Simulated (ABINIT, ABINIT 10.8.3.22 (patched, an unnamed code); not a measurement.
## Quasiparticle gap of AlP (P6_3mc) in ABINIT

How does a plane-wave GW calculation on AlP (P6_3mc) run from the first input to the gap?

Main program and level: ABINIT 10.8.3.22 (patched build); LDA and many-body steps on it, plane waves.

### 1. The starting structure

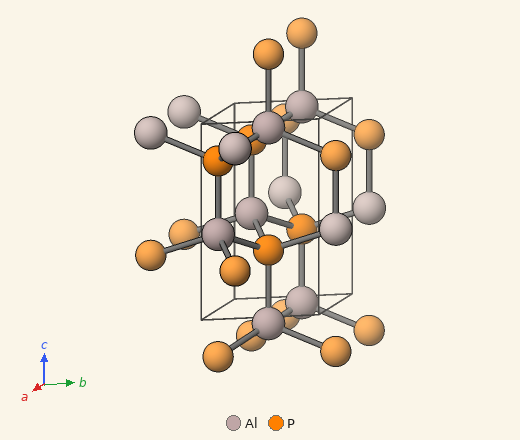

The starting structure, seen slightly off an axis (aluminium light grey, phosphorus orange). 2×1×1 cells are drawn. Some periodic images of atoms are drawn too.

The cell and positions are those that the Materials Project relaxed with its own functionals (PBE, PBE+U or r2SCAN), kept fixed. This is not the form that AlP usually takes at ambient conditions.

### 2. Ground state

This step: ABINIT 10.8.3.22 (patched build); DFT, LDA, plane waves, norm-conserving pseudopotentials.

The ground-state density comes first.

run.abi reads:

```
acell 3*1.0 Angstrom
rprim 
  3.863482788917 0.000000000021 0.000000000000
  -1.931741394477 3.345874242275 0.000000000000
  0.000000000000 0.000000000000 6.341443150000
ntypat 2
znucl 13 15
natom 4
typat 1 1 2 2
xred 
  0.333333333333 0.666666666667 0.000069000000
  0.666666666667 0.333333333333 0.500069000000
  0.333333333333 0.666666666667 0.374931000000
  0.666666666667 0.333333333333 0.874931000000
pp_dirpath "pseudos"
pseudos "Al.upf, P.upf"
ecut 18
ngkpt 6 6 4
nshiftk 1
shiftk 0 0 0
kptopt 1
chksymbreak 0
nband 14
occopt 1
tolvrs 1e-10
nstep 60
prtwf 0
optforces 0
optstress 0
indata_prefix "in"
outdata_prefix "out"
tmpdata_prefix "tmp"
```

Started as:

```
> abinit run.abi > log
```

Numbers of over 12 decimals in the logs are rounded to 6 here.

The log of the run:

```text
.Version 10.8.3.22 of ABINIT. v10.8.2 released Aug 2026.

 Symmetries : space group P6_3 m c (#186); Bravais hP (primitive hexag.)
================================================================================
 Values of the parameters that define the memory need of the present run
     intxc =       0    ionmov =       0      iscf =       7    lmnmax =       6
     lnmax =       6     mgfft =      48  mpssoang =       3    mqgrid =    3001
     natom =       4  nloc_mem =       1    nspden =       1   nspinor =       1
    nsppol =       1      nsym =      12    n1xccc =    2501    ntypat =       2
    occopt =       1   xclevel =       1
-    mband =          14        mffmem =           1         mkmem =          21
       mpw =        2040          nfft =       43200          nkpt =          21
================================================================================
  Rough estimation (10% accuracy) of disk space for files :
================================================================================

--------------------------------------------------------------------------------
------------- Echo of variables that govern the present computation ------------
--------------------------------------------------------------------------------
 -outvars: echo values of preprocessed input variables --------
            acell      1.8897261259E+00  1.8897261259E+00  1.8897261259E+00 Bohr

      chksymbreak           0
             ecut      1.80000000E+01 Hartree
-          fftalg         112

              ixc       -1012
              kpt      0.00000000E+00  0.00000000E+00  0.00000000E+00
                       1.66666667E-01  0.00000000E+00  0.00000000E+00
                       3.33333333E-01  0.00000000E+00  0.00000000E+00
                       5.00000000E-01  0.00000000E+00  0.00000000E+00
                       1.66666667E-01  1.66666667E-01  0.00000000E+00
                       3.33333333E-01  1.66666667E-01  0.00000000E+00
                       3.33333333E-01  3.33333333E-01  0.00000000E+00
                       0.00000000E+00  0.00000000E+00  2.50000000E-01
                       1.66666667E-01  0.00000000E+00  2.50000000E-01
   [... 10 further rows ...]
                       3.33333333E-01  1.66666667E-01  5.00000000E-01
                       3.33333333E-01  3.33333333E-01  5.00000000E-01
         kptrlatt        6    0    0      0    6    0      0    0    4
          kptrlen      4.38055462E+01
P           mkmem          21
            natom           4
            nband          14
            ngfft          30      30      48
             nkpt          21
            nstep          60
             nsym          12
           ntypat           2
              occ      2.000000  2.000000  2.000000  2.000000  2.000000  2.000000
                       2.000000  2.000000  0.000000  0.000000  0.000000  0.000000
                       0.000000  0.000000
        optforces           0
        optstress           0
            prtwf           0
            rprim      3.8634827889E+00  2.1000000000E-11  0.0000000000E+00
[...]
spgroup         186

           tolvrs      1.00000000E-10

             xred      3.3333333333E-01  6.6666666667E-01  6.9000000000E-05
[...]
znucl       13.00000   15.00000

================================================================================

 chkinp: Checking input parameters for consistency.

================================================================================
== DATASET  1 ==================================================================
-   mpi_nproc: 1, omp_nthreads: -1 (-1 if OMP is not activated)

--- !DatasetInfo
iteration_state: {dtset: 1, }
dimensions: {natom: 4, nkpt: 21, mband: 14, nsppol: 1, nspinor: 1, nspden: 1, mpw: 2040, }
cutoff_energies: {ecut:  18.0, pawecutdg:  -1.0, }
electrons: {nelect:   1.60000000E+01, charge:   0.00000000E+00, occopt:   1.00000000E+00, tsmear:   1.00000000E-02, }

 Real(R)+Recip(G) space primitive vectors, cartesian coordinates (Bohr,Bohr^-1):
 R(1)=  7.3009244  0.0000000  0.0000000  G(1)=  0.1369690  0.0790791  0.0000000
 R(2)= -3.6504622  6.3227860  0.0000000  G(2)=  0.0000000  0.1581581  0.0000000
 R(3)=  0.0000000  0.0000000 11.9835908  G(3)=  0.0000000  0.0000000  0.0834474
 Unit cell volume ucvol=  5.5318870E+02 bohr^3
 Angles (23,13,12)=  9.00000000E+01  9.00000000E+01  1.20000000E+02 degrees

 getcut: wavevector=  0.0000  0.0000  0.0000  ngfft=  30  30  48
         ecut(hartree)=     18.000   => boxcut(ratio)=   2.09726

--- Pseudopotential description ------------------------------------------------
- Al Generated using ONCVPSP code by D. R. Hamann
- 13.00000   3.00000  180309                  znucl, zion, pspdat
12 -1012 2 -1 1854                            pspcod,pspxc,lmax,lloc,mmax
     nproj     2     2     2
  pspatm : epsatm=    0.57439143
         --- l  ekb(1:nproj) -->
[...]
pspatm: atomic psp has been read  and splines computed

- P Generated using ONCVPSP code by D. R. Hamann
- 15.00000   5.00000  180309                  znucl, zion, pspdat
12 -1012 2 -1 1298                            pspcod,pspxc,lmax,lloc,mmax
     nproj     2     2     2
  pspatm : epsatm=    7.03163270
         --- l  ekb(1:nproj) -->
[...]
pspatm: atomic psp has been read  and splines computed

   2.43392772E+02                                ecore*ucvol(ha*bohr**3)
--------------------------------------------------------------------------------

_setup2: Arith. and geom. avg. npw (full set) are    2017.549    2017.524

================================================================================

--- !BeginCycle
iteration_state: {dtset: 1, }
solver: {iscf: 7, nstep: 60, nline: 4, wfoptalg: 0, }
tolerances: {tolvrs: 1.00E-10, }

     iter   Etot(hartree)      deltaE(h)  residm     vres2
 ETOT  1  -18.689663703246    -1.869E+01 3.163E-02 6.203E+01
 ETOT  2  -18.721524742044    -3.186E-02 3.513E-03 3.530E+00
 ETOT  3  -18.723003949257    -1.479E-03 1.949E-03 7.741E-02
 ETOT  4  -18.723018159561    -1.421E-05 1.001E-03 2.440E-03
 ETOT  5  -18.723018478810    -3.192E-07 3.430E-04 1.858E-05
 ETOT  6  -18.723018482142    -3.331E-09 2.347E-04 7.434E-07
 ETOT  7  -18.723018482305    -1.635E-10 1.176E-04 2.797E-08
 ETOT  8  -18.723018482310    -5.276E-12 7.467E-05 2.877E-10
 ETOT  9  -18.723018482310     5.684E-14 5.698E-05 5.406E-12

 At SCF step    9       vres2   =  5.41E-12 < tolvrs=  1.00E-10 =>converged.

--- !ResultsGS
iteration_state: {dtset: 1, }
comment   : Summary of ground state results
lattice_vectors:
- [  7.3009244,   0.0000000,   0.0000000, ]
- [ -3.6504622,   6.3227860,   0.0000000, ]
- [  0.0000000,   0.0000000,  11.9835908, ]
lattice_lengths: [   7.30092,    7.30092,   11.98359, ]
lattice_angles: [ 90.000,  90.000, 120.000, ] # degrees, (23, 13, 12)
lattice_volume:   5.5318870E+02
convergence: {deltae:  5.684E-14, res2:  5.406E-12, residm:  5.698E-05, diffor:  0.000E+00, }
etotal    :  -1.87230185E+01
entropy   :   0.00000000E+00
fermie    :   1.51598032E-01
cartesian_stress_tensor: null
pressure_GPa: null
xred      :
- [  3.3333E-01,   6.6667E-01,   6.9000E-05, Al]
- [  6.6667E-01,   3.3333E-01,   5.0007E-01, Al]
- [  3.3333E-01,   6.6667E-01,   3.7493E-01,  P]
- [  6.6667E-01,   3.3333E-01,   8.7493E-01,  P]
cartesian_forces: null
force_length_stats: {min: null, max: null, mean: null, }

 Integrated electronic density in atomic spheres:
 ------------------------------------------------
 Atom  Sphere_radius  Integrated_density
[...]
4        2.00000          2.86935543
================================================================================

 ----iterations are completed or convergence reached----

 Mean square residual over all n,k,spin=   56.690E-08; max=  56.981E-06
 reduced coordinates (array xred) for    4 atoms
       0.333333333333      0.666666666667      0.000069000000
       0.666666666667      0.333333333333      0.500069000000
       0.333333333333      0.666666666667      0.374931000000
       0.666666666667      0.333333333333      0.874931000000
 rms dE/dt=  0.0000E+00; max dE/dt=  0.0000E+00; dE/dt below (all hartree)
    1       0.000000000000      0.000000000000      0.000000000000
    2       0.000000000000      0.000000000000      0.000000000000
    3       0.000000000000      0.000000000000      0.000000000000
    4       0.000000000000      0.000000000000      0.000000000000

 cartesian coordinates (angstrom) at end:
    1     -1.233e-11     2.230583     0.00043756
    2      1.931741     1.115291     3.171159
    3     -1.233e-11     2.230583     2.377604
    4      1.931741     1.115291     5.548325
 length scales=  1.889726125908  1.889726125908  1.889726125908 bohr
              =  1.000000000000  1.000000000000  1.000000000000 angstroms
 prteigrs : about to open file out_EIG
 Fermi (or HOMO) energy (hartree) =   0.15160   Average Vxc (hartree)=  -0.33886
 Eigenvalues (hartree) for nkpt=  21  k points:
 kpt#   1, nband= 14, wtk=  0.00694, kpt=  0.0000  0.0000  0.0000 (reduced coord)
  -0.27416   -0.21250   -0.05647    0.11733    0.11733    0.14737    0.15160    0.15160
   0.23453    0.26361    0.30418    0.30418    0.32185    0.36178
 prteigrs : prtvol=0 or 1, do not print more k-points.

--- !EnergyTerms
iteration_state     : {dtset: 1, }
comment             : Components of total free energy in Hartree
kinetic             :  6.78105737473585E+00
hartree             :  1.86523138594585E+00
xc                  : -6.33473146079990E+00
Ewald energy        : -1.73758656400517E+01
psp_core            :  4.39981459546920E-01
local_psp           : -7.09670090191258E+00
non_local_psp       :  2.99800930022521E+00
total_energy        : -1.87230184823103E+01
total_energy_eV     : -5.09479287612786E+02
band_energy         : -2.48497237168462E-01

== END DATASET(S) ==============================================================
================================================================================

 -outvars: echo values of variables after computation  --------
           etotal     -1.8723018482E+01
            nband          14
             nkpt          21
          spgroup         186
 [... the other variables as echoed above ...]

 Calculation completed.
```

Elapsed: 18 s, on 1 MPI rank of Arm Neoverse V1, shared host; peak memory 0.07 GiB.

Numbers from this step:

```
total energy               : -509.4793 eV
gap                        : 1.808 eV
k of the valence top       : 0, 0, 0
k of the conduction bottom : 0.5, 0, 0
least direct gap           : 2.257 eV
```

The gap is indirect, with the least direct gap 0.45 eV higher.

(Continued in part 2 of 3.)

[Paths, hosts, dates, memory and timing lines, banners, echoed tables and standing remarks are left out of the program output.]

[Logs are printed without paths, hosts, clocks, repeated set-up lines and the standing remarks that a program may print on its own settings, such as how far it seeks lower states.]

[Runs of the session that timed out or met a known fault of the program may be left out.]

[Hosts, paths, dates, database ids (printed as entryN), source tags and the programs' standing remarks are cut or masked in the printed files.]

[G0W0 gaps are taken among the corrected bands and points alone; a level outside them can change the order at an edge.]

[Where the unnamed code stands beside ABINIT at settings called matched, ABINIT's density can come from a denser mesh and the files from another edition; pairs whose starting gaps differed by over 0.03 eV were left out, so agreement reads better than it is.]
